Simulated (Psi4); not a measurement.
**C3H6O (propylene oxide) at PBE/def2-SVP**

What is the energy change on altering one bond length of C3H6O (propylene oxide) at PBE/def2-SVP? 

The results are computed with Psi4 1.11.

2 further runs of the same task are left out: 2 set aside as unsound or not needed.

**The experiment to reproduce.**

NIST CCCBDB quotes, for the gas: dipole moment 2.01 D.

The results are compared with them further down.

**1. The system as given**

C3H6O has 10 atoms, charge 0, and is taken as a singlet. SMILES: `CC1CO1`. The shape is that of a PBE0-D4/def2-TZVP optimisation.

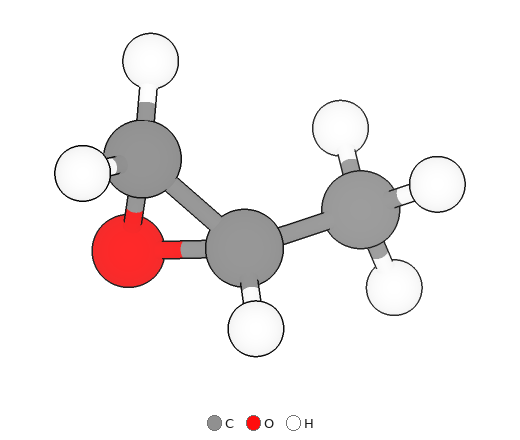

Viewed from a chosen angle; carbon grey, oxygen red, hydrogen white.

**2. A single-point energy at PBE/def2-SVP**

Input file job.in:

```
memory 1600 mb

molecule mol {
  C      0.210800     0.403200    -1.162600
  C      0.448800    -0.233800     0.169000
  C     -0.546800    -0.202400     1.234900
  O     -0.330600    -1.380700     0.475800
  H     -0.858600     0.462700    -1.372600
  H      0.629100     1.412900    -1.185300
  H      0.685000    -0.176600    -1.958300
  H      1.492600    -0.328400     0.468200
  H     -1.496300     0.297800     1.056000
  H     -0.234000    -0.254600     2.274900
  units angstrom
  symmetry c1
}

set puream true
set e_convergence 1e-09
set d_convergence 1e-08
set scf_type pk
set dft_radial_points 99
set dft_spherical_points 590

e, wfn = energy('pbe/def2-SVP', return_wfn=True)
```

On the command line:

```sh
$ psi4 job.in job.out -n 1
```

job.out:

```text
[...]
  Running in c1 symmetry.
[...]
  Nuclear repulsion =  125.391482088641467
[...]
  Multiplicity = 1
[...]
  Nalpha       = 16
  Nbeta        = 16
[...]
    Number of basis functions: 86
[...]
   @RKS iter   1:  -192.34799029036162    7.00806e-02   9.56203e-03 ADIIS/DIIS
[...]
   @RKS iter  12:  -192.72264170817303   -5.40012e-13   2.39237e-09 DIIS
[...]
    Orbital Energies [Eh]
    ---------------------
    Doubly Occupied:
       1A    -18.759856     2A     -9.944791     3A     -9.938157
       4A     -9.893986     5A     -0.981601     6A     -0.670012
       7A     -0.583384     8A     -0.529836     9A     -0.454817
      10A     -0.418498    11A     -0.381068    12A     -0.357034
      13A     -0.332648    14A     -0.322394    15A     -0.260563
      16A     -0.214182
[...]
  @RKS Final Energy:  -192.72264170817303
   => Energetics <=
    Nuclear Repulsion Energy =            125.3914820886414674
    One-Electron Energy =                -508.9600373112265288
    Two-Electron Energy =                 217.6913380323915135
    DFT Exchange-Correlation Energy =     -26.8454245179794775
    Empirical Dispersion Energy =           0.0000000000000000
    VV10 Nonlocal Energy =                  0.0000000000000000
    Total Energy =                       -192.7226417081730290
[...]
 Multipole Moments:
 ------------------------------------------------------------------------------------
     Multipole            Electronic (a.u.)      Nuclear  (a.u.)        Total (a.u.)
 ------------------------------------------------------------------------------------
 L = 1.  Multiply by 2.5417464519 to convert [e a0] to [Debye]
 Dipole X            :         -0.3890530            0.5629012            0.1738482
 Dipole Y            :         -2.6843412            3.3609665            0.6766252
 Dipole Z            :          1.6388791           -1.6188762            0.0200029
 Magnitude           :                                                    0.6988884
[...]
```

It took 18 s on 1 thread of Intel Xeon Platinum 8488C (Sapphire Rapids), shared host; peak memory 0.94 GiB.

**3. The distorted shape: energy and gradient at PBE/def2-SVP**

Input file calc.in:

```
memory 1600 mb

molecule molecule1 {
  C     -0.624233     0.478879    -1.401958
  C     -0.386233    -0.158121    -0.070358
  C     -1.381833    -0.126721     0.995542
  O     -1.165633    -1.305021     0.236442
  H     -1.693633     0.538379    -1.611958
  H     -0.205933     1.488579    -1.424658
  H     -0.150033    -0.100921    -2.197658
  H      1.492600    -0.328400     0.468200
  H     -2.331333     0.373479     0.816642
  H     -1.069033    -0.178921     2.035542
  symmetry c1
}

set puream true
set e_convergence 1e-09
set d_convergence 1e-08
set scf_type pk
set dft_radial_points 99
set dft_spherical_points 590

e_tot, wfn = gradient("pbe/def2-SVP", return_wfn=True)
print_variables()
```

On the command line:

```sh
$ psi4 calc.in calc.out -n 1
```

calc.out:

```text
[...]
  Running in c1 symmetry.
[...]
  Nuclear repulsion =  122.659900113062648
[...]
  Multiplicity = 1
[...]
  Nalpha       = 16
  Nbeta        = 16
[...]
    Number of basis functions: 86
[...]
   @RKS iter   1:  -192.10555417429350    1.24676e-01   1.04784e-02 DIIS/ADIIS
[...]
   @RKS iter  13:  -192.61464031072160   -6.39488e-12   4.56640e-09 DIIS
[...]
    Orbital Energies [Eh]
    ---------------------
    Doubly Occupied:
       1A    -18.792038     2A     -9.991872     3A     -9.953896
       4A     -9.910912     5A     -1.004992     6A     -0.679930
       7A     -0.598198     8A     -0.519450     9A     -0.450835
      10A     -0.426350    11A     -0.391948    12A     -0.370940
      13A     -0.348783    14A     -0.286502    15A     -0.268033
      16A     -0.220968
[...]
  @RKS Final Energy:  -192.61464031072160
   => Energetics <=
    Nuclear Repulsion Energy =            122.6599001130626476
    One-Electron Energy =                -503.0596682689796921
    Two-Electron Energy =                 214.4486881476515236
    DFT Exchange-Correlation Energy =     -26.6635603024560552
    Empirical Dispersion Energy =           0.0000000000000000
    VV10 Nonlocal Energy =                  0.0000000000000000
    Total Energy =                       -192.6146403107215974
[...]
 Multipole Moments:
 ------------------------------------------------------------------------------------
     Multipole            Electronic (a.u.)      Nuclear  (a.u.)        Total (a.u.)
 ------------------------------------------------------------------------------------
 L = 1.  Multiply by 2.5417464519 to convert [e a0] to [Debye]
 Dipole X            :         -1.6842216            1.2640935           -0.4201280
 Dipole Y            :         -2.6314405            3.2974174            0.6659769
 Dipole Z            :          1.2860696           -1.4178830           -0.1318134
 Magnitude           :                                                    0.7983781
[...]
  -Total Gradient:
     Atom            X                  Y                   Z
    ------   -----------------  -----------------  -----------------
       1       -0.019623195339     0.003726152989    -0.004372990465
       2       -0.028383817990     0.022243274523    -0.015074778828
       3       -0.008796841342    -0.005509500128    -0.011109981512
       4       -0.016488887841    -0.002049298220     0.015347498917
       5        0.012298557730     0.000702536663    -0.000274081635
       6       -0.004155326073    -0.008979374203     0.000293055423
       7       -0.003942970636     0.004833448953     0.008231632248
       8        0.060315482828    -0.007581949539     0.018119909322
       9        0.012371172775    -0.006671092724     0.001197067220
      10       -0.003589603849    -0.000712337042    -0.012358037323
[...]
```

Wall time 23 s (1 thread of Intel Xeon Platinum 8488C (Sapphire Rapids), shared host); peak memory 0.94 GiB.

**4. Summary of results**

Level: PBE/def2-SVP.

| quantity | value |
| --- | --- |
| first shape: total energy | -192.72264 Eh |
| first shape: dipole moment | 1.78 D |
| first shape: HOMO energy | -5.83 eV |
| first shape: LUMO energy | 1.35 eV |
| first shape: HOMO–LUMO gap | 7.18 eV |
| distorted shape: total energy | -192.61464 Eh |
| distorted shape: dipole moment | 2.03 D |
| distorted shape: HOMO energy | -6.01 eV |
| distorted shape: LUMO energy | -2.38 eV |
| distorted shape: HOMO–LUMO gap | 3.63 eV |
| distorted shape: largest force on an atom | 3.262 eV/Å |
| energy change with the C2–H8 bond stretched from 1.090 to 1.962 Å | 2.939 eV |

**Reading.** One bond (distorted shape) is far stretched, which a spin-restricted single reference describes badly; a broken-symmetry solution may lie lower. With the C2–H8 bond stretched from 1.090 to 1.962 Å the energy rises by 2.94 eV (284 kJ/mol). The first shape isn't relaxed at this level, so the change isn't measured from a minimum. A restricted reference can't describe the breaking bond well at this length. Experiment gives 2.01 D for the dipole moment (NIST CCCBDB), so the computed value is 0.23 D (12 %) too low.
